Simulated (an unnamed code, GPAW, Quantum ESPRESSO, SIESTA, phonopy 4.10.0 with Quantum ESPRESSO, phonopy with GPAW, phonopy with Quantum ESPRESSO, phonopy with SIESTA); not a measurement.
**AlN (Fm-3m): phonons from several programs**

Aim: the phonons of AlN (Fm-3m) from the forces of several programs and bases.

Main program and level: Quantum ESPRESSO 7.5; DFT LDA, plane waves, GBRV ultrasoft pseudopotentials (first level).

### Step 1. Starting point

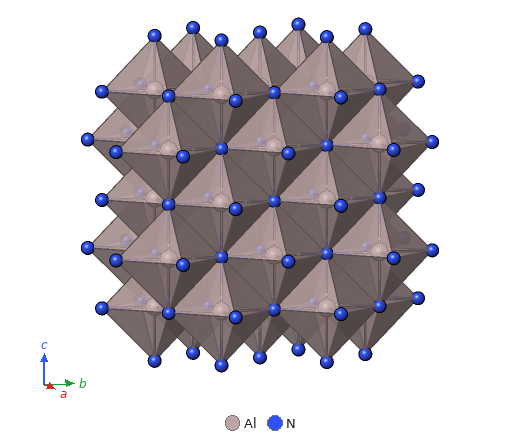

The starting structure, seen slightly off an axis (aluminium light grey, nitrogen blue). 1×2×2 cells are drawn. This picture shows the conventional cell, with its axes. Some periodic images of atoms are drawn too.

### Step 2. A first look

A cheap run with smearing and empty bands tells whether the crystal has a gap, which sets the smearing width and the k meshes later on.

This step: DFT LDA, scalar-relativistic, plane waves, PAW; PAW set soft_1 (unnamed code).

input.yaml

```yaml
crystal:
  lattice:
    - [-2.034518, 0.0, 2.034518]
    - [0.0, 2.034518, 2.034518]
    - [-2.034518, 2.034518, 0.0]
  atoms:
    - { symbol: Al, position: [0.5, 0.5, 0.5] }
    - { symbol: "N", position: [0.0, 0.0, 0.0] }
kpoints:
  mp_grid: { grid: [8, 8, 8] }
hamiltonian:
  xc: lda
  pseudopotentials: { kind: paw, paw: { folder: soft_1 }, xc_functional: pbe }
scf:
  occupations: { method: gaussian, width: 0.1 }
output:
  forces: true
  stress: true
  eigenvalues: true
```

On the command line:

```console
dft run input.yaml --threads 4 --pin off --max-ram 9216MiB --backend cpu --events-out ev --progress --plain --runs-dir out
```

Numbers of over 12 decimals in the logs are rounded to 6 here.

The program printed:

```text
Engine: dft, x86_64-unknown-linux-gnu
Pseudopotentials: kind: paw
Pseudopotential: Al, paw, valence charge 3, recommended cutoff 420 eV (normal), soft_1/Al.paw
Pseudopotential: N, paw, valence charge 5, recommended cutoff 420 eV (normal), soft_1/N.paw
Functional definition: SPW92
  exchange = slater_x
  correlation = pw_c
Crystal: 2 atoms, lattice volume = 16.843 Å³
Basis set: ecut = 420 eV, 331 PW (Γ)
Bands: 8, of which v1, the nominal top of the filled ones, is band 4 counted from 1 (3 counted from 0)
Symmetry: 48 space group operations
Space group: Fm-3m (ITA 225), of the structure as read, at distance tolerance 2.6e-5 Å
k-points: 29 of 512
Non-local potential: Al, projectors of the file, l = 0: 2, l = 1: 2, l = 2: 1
Non-local potential: N, projectors of the file, l = 0: 2, l = 1: 2, l = 2: 1
PAW form: soft (Blöchl's): semilocal exchange-correlation on the pseudo side does not see the compensation charge
[...]
E_ewald      = -333.671934
  E_core_change = 0.135761  (= ΣΔE_core)
  E_smearing   = -0.000000  (= −TS)
  E_closure    = -0.000000  (closes the sum)
  Σ components = -889.637091   (vs F -889.637091, Δ=0.00e0)
--- Forces (eV/Å), atoms counted from 1 ---
  atom   1  Al    -0.00000000    -0.00000000     0.00000000
  atom   2  N      0.00000000     0.00000000     0.00000000
  max |Σ_I F_I| component: 2.18e-31 eV/Å
--- Stress (GPa, compression-positive) ---
      -11.086817       0.000000      -0.000000
        0.000000     -11.086817      -0.000000
       -0.000000      -0.000000     -11.086817
  P = ⅓ Tr σ = -11.0868 GPa (-110.868 kbar)
--- Band table (eV; the first three rows and the last of 29) ---
  k-point 0: bands = ["-6.5624", "10.6596", "10.6596", "10.6596", "16.1402", "22.5709", "22.5709", "22.5709"]
  k-point 1: bands = ["-6.2460", "9.1830", "10.4789", "10.4789", "16.9880", "21.4497", "22.9730", "22.9730"]
  k-point 2: bands = ["-5.3442", "6.3814", "10.0864", "10.0864", "17.3670", "21.5168", "22.6570", "22.6570"]
  k-point 28: bands = ["-2.1691", "5.0461", "5.0461", "6.7655", "18.4001", "21.1609", "21.1609", "22.5363"]
[key lines of the parts left out:]
SCF converged after 6 iterations
Free energy (F): -889.637091 eV
Fermi energy:    12.804245 eV
```

The job ended after 0.47 s (4 threads of Intel Xeon at 2.70GHz, shared host; peak memory 0.26 GiB; 0.91 s of CPU time).

Worked out from the results:

| Item | Value |
| --- | --- |
| pressure | -11.09 GPa |
| gap on the k-mesh | 4.289 eV |
| volume per atom | 8.421 Å³ |

A gap of 4.3 eV opens on this mesh, so the crystal is taken as an insulator; the start stands at -11 GPa.

### Step 3. Relaxing the cell, Quantum ESPRESSO LDA

A level has its own equilibrium cell, which is sought here; levels that aren't relaxed below take the first one's cell. Plane waves with GBRV ultrasoft potentials: the basis doesn't move with the atoms and converges with the cutoff.

This step: DFT LDA, plane waves, GBRV ultrasoft pseudopotentials (Quantum ESPRESSO 7.5).

relax.py

```python
import os
import numpy as np
from ase.io import read, write
from ase.calculators.espresso import Espresso, EspressoProfile
from ase.constraints import FixSymmetry
from ase.optimize import BFGS
from ase.filters import FrechetCellFilter

def calculator(label):
    return Espresso(profile=EspressoProfile(command='mpirun -n 4 pw.x -nk 4', pseudo_dir=os.path.abspath('pseudo')), directory=label,
                    pseudopotentials={'Al': 'Al.upf', 'N': 'N.upf'}, kpts=(8, 8, 8),
                    input_data=dict(ecutwfc=61.0, ecutrho=366.0, occupations='smearing', smearing='gaussian', degauss=0.002, conv_thr=1e-10,
                                    mixing_beta=0.7, electron_maxstep=200, tprnfor=True, tstress=True))

atoms = read('POSCAR')
atoms.set_constraint(FixSymmetry(atoms, symprec=1e-3))
atoms.calc = calculator('relax')
opt = BFGS(FrechetCellFilter(atoms), trajectory='relax.traj')
if not opt.run(fmax=0.002, steps=80):
    raise RuntimeError('relaxation not converged')
print('cell', atoms.cell.cellpar().round(4), 'volume per atom', round(atoms.get_volume() / len(atoms), 4))
```

POSCAR

```
Al N 
 1.0000000000000000
    -2.0345179999999998    0.0000000000000000    2.0345179999999998
     0.0000000000000000    2.0345179999999998    2.0345179999999998
    -2.0345179999999998    2.0345179999999998    0.0000000000000000
 Al  N  
   1   1
Direct
  0.5000000000000000  0.5000000000000000  0.5000000000000000
 -0.0000000000000000  0.0000000000000000 -0.0000000000000000
```

On the command line:

```console
python relax.py
```

The program printed:

```text
[clock times left out]
Step          Energy          fmax
BFGS:    0     -367.448664        0.514082
BFGS:    1     -367.458268        0.370053
BFGS:    2     -367.468101        0.015418
BFGS:    3     -367.468130        0.000394
cell [ 2.8409  2.8409  2.8409 60.     60.     60.    ] volume per atom 8.1059
```

Step by step:

| step | energy less that of the first step (eV) | volume (Å³) |
| --- | --- | --- |
| 1 | 0.0000 | 16.84 |
| 2 | -0.0096 | 16.66 |
| 3 | -0.0194 | 16.19 |
| 4 | -0.0195 | 16.21 |

```csv
"conventional cell, symmetrised",before,after,change
a (Å),4.069,4.018,-1.3 %
b (Å),4.069,4.018,-1.3 %
c (Å),4.069,4.018,-1.3 %
volume (Å³/atom),8.42,8.11,-3.7 %
```

Final coordinates:

```
Al N
1.0
    -2.00878    0.00000    2.00878
     0.00000    2.00878    2.00878
    -2.00878    2.00878    0.00000
Al N
1 1
Direct
  0.50000 0.50000 0.50000
  0.00000 0.00000 0.00000
```

Worked out from the results:

```
volume per atom : 8.106 Å³
```

The cutoff is raised for this step, since the stress converges more slowly than the forces and a low one would shrink the cell.

### Step 4. Forces on displaced supercells, Quantum ESPRESSO LDA (own cell)

Moving one atom of a 2×2×2 supercell by 0.02 Å and reading all forces gives a row of force constants; symmetry keeps the number of cells small.

forces.py

```python
import os
import numpy as np
from ase.io import read, write
from ase.calculators.espresso import Espresso, EspressoProfile
from glob import glob

def calculator(label):
    return Espresso(profile=EspressoProfile(command='mpirun -n 4 pw.x -nk 4', pseudo_dir=os.path.abspath('pseudo')), directory=label,
                    pseudopotentials={'Al': 'Al.upf', 'N': 'N.upf'}, kpts=(4, 4, 4),
                    input_data=dict(ecutwfc=45.0, ecutrho=270.0, occupations='smearing', smearing='gaussian', degauss=0.002, conv_thr=1e-10,
                                    mixing_beta=0.7, electron_maxstep=200, tprnfor=True, tstress=False))

forces = []
for name in sorted(glob('POSCAR-*')):
    atoms = read(name, format='vasp')
    atoms.calc = calculator(name.replace('POSCAR', 'disp'))
    forces.append(atoms.get_forces())
    print(name, 'energy', round(atoms.get_potential_energy(), 6), 'eV  largest force', round(float(abs(forces[-1]).max()), 5), 'eV/A', flush=True)
np.save('forces.npy', np.array(forces))
```

POSCAR

```
Al N 
 1.0000000000000000
    -2.0087843999999997    0.0000000000000000    2.0087843999999997
     0.0000000000000000    2.0087843999999997    2.0087843999999997
    -2.0087843999999997    2.0087843999999997    0.0000000000000000
 Al  N  
   1   1
Direct
  0.5000000000000000  0.5000000000000000  0.5000000000000000
 -0.0000000000000000  0.0000000000000000 -0.0000000000000000
```

displace.py

```python
import phonopy
from phonopy.interface.calculator import read_crystal_structure, write_supercells_with_displacements

cell, info = read_crystal_structure('POSCAR', interface_mode='vasp')
ph = phonopy.Phonopy(cell, supercell_matrix=[2, 2, 2], primitive_matrix='P')
ph.generate_displacements(distance=0.02)
write_supercells_with_displacements('vasp', ph.supercell, ph.supercells_with_displacements)
ph.save('phonopy_disp.yaml')
print(len(ph.supercells_with_displacements), 'displaced supercells of', len(ph.supercell), 'atoms')
```

On the command line:

```console
python displace.py
python forces.py
```

The program printed:

```text
POSCAR-001 energy -2939.687344 eV  largest force 0.25378 eV/A
POSCAR-002 energy -2939.687504 eV  largest force 0.24124 eV/A
```

The largest force components lie between 0.24 and 0.25 eV/Å. The forces are taken at 45 Ry, well under the cutoff of the relaxation, so they carry a larger basis error.

### Step 5. Force constants by phonopy, Quantum ESPRESSO LDA (own cell)

Forces over shifts give the constants, symmetry fills in the rest, and the drift of the forces is removed so that the acoustic modes vanish at Γ. Only wavevectors that fit the supercell are exact.

phonons.py

```python
import numpy as np
import phonopy

ph = phonopy.load('phonopy_disp.yaml', produce_fc=False, is_nac=False)
f = np.load('forces.npy')
ph.forces = f - f.mean(axis=1, keepdims=True)
ph.produce_force_constants()
ph.symmetrize_force_constants()
ph.run_mesh([2, 2, 2], is_gamma_center=True)
for q, w, x in zip(ph.mesh.qpoints, ph.mesh.weights, ph.mesh.frequencies):
    print('q', np.round(q, 4), 'weight', w, 'THz', np.round(x, 3))
ph.run_mesh([15, 15, 15], is_gamma_center=True)
ph.run_thermal_properties(temperatures=[100, 300], cutoff_frequency=0.05)
for t, F, S, C in zip(*ph.thermal_properties.thermal_properties):
    print(f'T {t:.0f} K  F {F:.3f} kJ/mol  S {S:.3f} J/K/mol  Cv {C:.3f} J/K/mol')
```

On the command line:

```console
python phonons.py
```

The program printed:

```text
q [0. 0. 0.] weight 1 THz [ 0.     0.     0.    14.291 14.291 14.291]
q [-0.5  0.   0. ] weight 4 THz [ 9.299  9.299 13.748 13.748 20.563 22.837]
q [-0.5 -0.5  0. ] weight 3 THz [ 9.97   9.97  14.264 17.375 17.375 21.851]
T 100 K  F 17.377 kJ/mol  S 1.572 J/K/mol  Cv 4.998 J/K/mol
T 300 K  F 15.321 kJ/mol  S 20.724 J/K/mol  Cv 32.256 J/K/mol
```

Numbers from this step:

```yaml
share_of_modes_beyond_3i_cm_minus1_on_the_dense_interpolated_mesh: 0
lowest_frequency_on_the_path: 0 cm⁻¹
highest_optical_zone_centre_mode_no_lo_to_term: 476.7 cm⁻¹
lowest_optical_zone_centre_mode: 476.7 cm⁻¹
lowest_mode_on_the_q_mesh_acoustic_ones_at_the_zone_centre_apart: 310.2 cm⁻¹
```

No LO-TO term; unit eigenvectors of the mass-weighted matrix. The modes at Γ (shares of kinetic energy by element, %):

| mode | frequency (cm⁻¹) | symmetry | Al % | N % |
| --- | --- | --- | --- | --- |
| 1 | 0.0 | T1u | 66 | 34 |
| 2 | 0.0 | T1u | 66 | 34 |
| 3 | 0.0 | T1u | 66 | 34 |
| 4 | 476.7 | T1u | 34 | 66 |
| 5 | 476.7 | T1u | 34 | 66 |
| 6 | 476.7 | T1u | 34 | 66 |

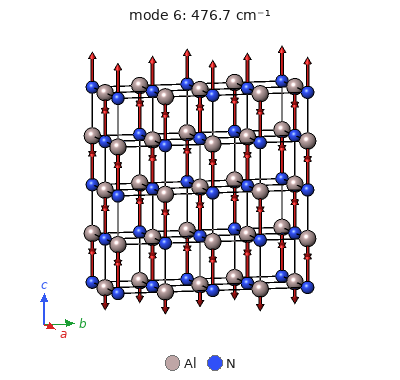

Displacement patterns of mode 6 at Γ; arrows are exaggerated. 1×2×2 conventional cells are drawn. Some periodic images of atoms are drawn too.

Frequencies (cm⁻¹) at each irreducible wavevector; negative means imaginary. Frequencies by wavevector:

```csv
q (fractions),star,mode 1,mode 2,mode 3,mode 4,mode 5,mode 6
0 0 0,1,0,0,0,476.7,476.7,476.7
-0.5 0 0,4,310.2,310.2,458.6,458.6,685.9,761.8
-0.5 -0.5 0,3,332.6,332.6,475.8,579.6,579.6,728.9
```

Phonopy, no LO-TO term. Phonon branches along the path, in cm⁻¹:

| point | branch 1 | branch 2 | branch 3 | branch 4 | branch 5 | branch 6 |
| --- | --- | --- | --- | --- | --- | --- |
| Γ | 0 | 0 | 0 | 477 | 477 | 477 |
| X | 333 | 333 | 476 | 580 | 580 | 729 |
| U | 312 | 471 | 473 | 536 | 641 | 688 |
| jump to K | 312 | 471 | 473 | 536 | 641 | 688 |
| Γ | 0 | 0 | 0 | 477 | 477 | 477 |
| L | 310 | 310 | 459 | 459 | 686 | 762 |
| W | 395 | 446 | 446 | 565 | 657 | 657 |
| X | 333 | 333 | 476 | 580 | 580 | 729 |

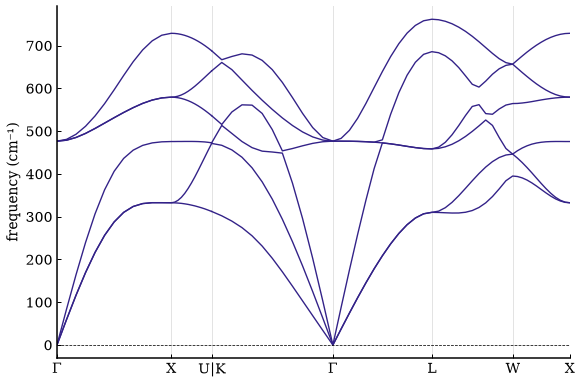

Phonon branches along the path.

The phonon density of states has structure finer than the step of the table below, so its rows give means over 50 cm⁻¹, whole bins alone (the curve runs from -10 to 793 cm⁻¹). Peaks (cm⁻¹: height): Al 308.3: 0.0170, 480.1: 0.0100, 545.8: 0.00804, 601.4: 0.00501; N 470.0: 0.0134, 545.8: 0.0134, 601.4: 0.00811, 697.4: 0.0148.

Phonopy on the run's constants, 21x21x21 mesh, Gaussian sigma 5.7 cm-1. The phonon density of states by wavenumber; means over each step; values in 1/cm⁻¹/cell:

| wavenumber (cm⁻¹) | Al | N |
| --- | --- | --- |
| 50 | 5.9e-5 | 2.9e-5 |
| 100 | 3.2e-4 | 1.5e-4 |
| 150 | 7.8e-4 | 3.1e-4 |
| 200 | 0.00167 | 5.1e-4 |
| 250 | 0.00406 | 7.6e-4 |
| 300 | 0.0122 | 0.00101 |
| 350 | 0.00973 | 8.5e-4 |
| 400 | 0.00617 | 4.7e-4 |
| 450 | 0.00531 | 0.00572 |
| 500 | 0.00701 | 0.0122 |
| 550 | 0.00627 | 0.0115 |
| 600 | 0.00380 | 0.00716 |
| 650 | 0.00216 | 0.00551 |
| 700 | 4.3e-4 | 0.0114 |
| 750 | 5.2e-5 | 0.00237 |

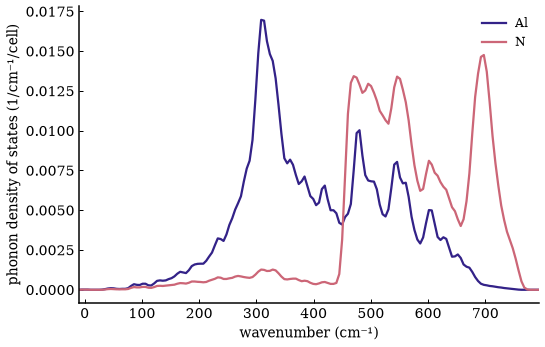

Phonon density of states, plotted against wavenumber.

The lowest mode on the 2×2×2 mesh, acoustic ones at Γ apart, lies at 310 cm⁻¹.

### Step 6. The level's own cell, GPAW LDA

A level has its own equilibrium cell, which is sought here; levels that aren't relaxed below take the first one's cell. Plane waves don't move with the atoms and converge with the cutoff; the PAW setups add fixed atomic parts.

This step: DFT LDA, scalar-relativistic, plane waves, GPAW PAW setups (GPAW 26.7.0).

relax.py

```python
import os
import numpy as np
from ase.io import read, write
from gpaw import GPAW, PW, FermiDirac
from ase.constraints import FixSymmetry
from ase.optimize import BFGS
from ase.filters import FrechetCellFilter

def calculator(label):
    return GPAW(mode=PW(850), xc='LDA', kpts={'size': (8, 8, 8), 'gamma': True}, occupations=FermiDirac(0.01),
                convergence={'forces': 1e-4, 'density': 1e-7}, maxiter=200, txt=label + '.txt')

atoms = read('POSCAR')
atoms.set_constraint(FixSymmetry(atoms, symprec=1e-3))
atoms.calc = calculator('relax')
opt = BFGS(FrechetCellFilter(atoms), trajectory='relax.traj')
if not opt.run(fmax=0.002, steps=80):
    raise RuntimeError('relaxation not converged')
print('cell', atoms.cell.cellpar().round(4), 'volume per atom', round(atoms.get_volume() / len(atoms), 4))
```

POSCAR is that of step 4.

On the command line:

```console
mpirun -n 4 gpaw python relax.py
```

The program printed:

```text
[clock times left out]
Step          Energy          fmax
BFGS:    0      -16.238908        0.013426
BFGS:    1      -16.238915        0.009288
BFGS:    2      -16.238940        0.000081
cell [ 2.8417  2.8417  2.8417 60.     60.     60.    ] volume per atom 8.1134
cell [ 2.8417  2.8417  2.8417 60.     60.     60.    ] volume per atom 8.1134
cell [ 2.8417  2.8417  2.8417 60.     60.     60.    ] volume per atom 8.1134
cell [ 2.8417  2.8417  2.8417 60.     60.     60.    ] volume per atom 8.1134
```

Little changed from the start: no atom moved by 0.005 Å and no cell edge by 0.1 %.

Numbers from this step:

```yaml
volume_per_atom: 8.113 Å³
```

Its volume is 0.1 % above that of the first level. The cutoff is raised for this step, since the stress converges more slowly than the forces and a low one would shrink the cell.

### Step 7. Displaced cells, GPAW LDA (own cell)

forces.py

```python
import os
import numpy as np
from ase.io import read, write
from gpaw import GPAW, PW, FermiDirac
from glob import glob
from ase.parallel import parprint, world

def calculator(label):
    return GPAW(mode=PW(650), xc='LDA', kpts={'size': (4, 4, 4), 'gamma': True}, occupations=FermiDirac(0.01),
                convergence={'forces': 1e-4, 'density': 1e-7}, maxiter=200, txt=label + '.txt')

forces = []
for name in sorted(glob('POSCAR-*')):
    atoms = read(name, format='vasp')
    atoms.calc = calculator(name.replace('POSCAR', 'disp'))
    forces.append(atoms.get_forces())
    parprint(name, 'energy', round(atoms.get_potential_energy(), 6), 'eV  largest force', round(float(abs(forces[-1]).max()), 5), 'eV/A', flush=True)
if world.rank == 0:
    np.save('forces.npy', np.array(forces))
```

POSCAR

```
Al N 
 1.0000000000000000
    -2.0094094999999985    0.0000000000000000    2.0094094999999985
     0.0000000000000000    2.0094094999999985    2.0094094999999994
    -2.0094094999999985    2.0094094999999976    0.0000000000000000
 Al  N  
   1   1
Direct
  0.5000000000000000  0.5000000000000000  0.5000000000000000
 -0.0000000000000000  0.0000000000000000  0.0000000000000000
```

displace.py is that of step 4.

On the command line:

```console
python displace.py
mpirun -n 4 gpaw python forces.py
```

The program printed:

```text
POSCAR-001 energy -129.14852 eV  largest force 0.25557 eV/A
POSCAR-002 energy -129.148742 eV  largest force 0.24013 eV/A
```

Numbers from this step:

| Quantity | Value |
| --- | --- |
| net force left over, by displaced cell | 0, 1.00e-5 eV/Å |

The largest force components lie between 0.24 and 0.26 eV/Å. The forces are taken at 650 eV, well under the cutoff of the relaxation, so they carry a larger basis error.

(Part 1 of 2 ends here.)

[Host names and launcher messages were left out of these logs when they were recorded.]

[Logs are printed without paths, hosts, clocks, repeated set-up lines and the standing remarks that a program may print on its own settings, such as how far it seeks lower states.]

[Hosts, paths, dates, database ids (printed as entryN), source tags and the programs' standing remarks are cut or masked in the printed files.]
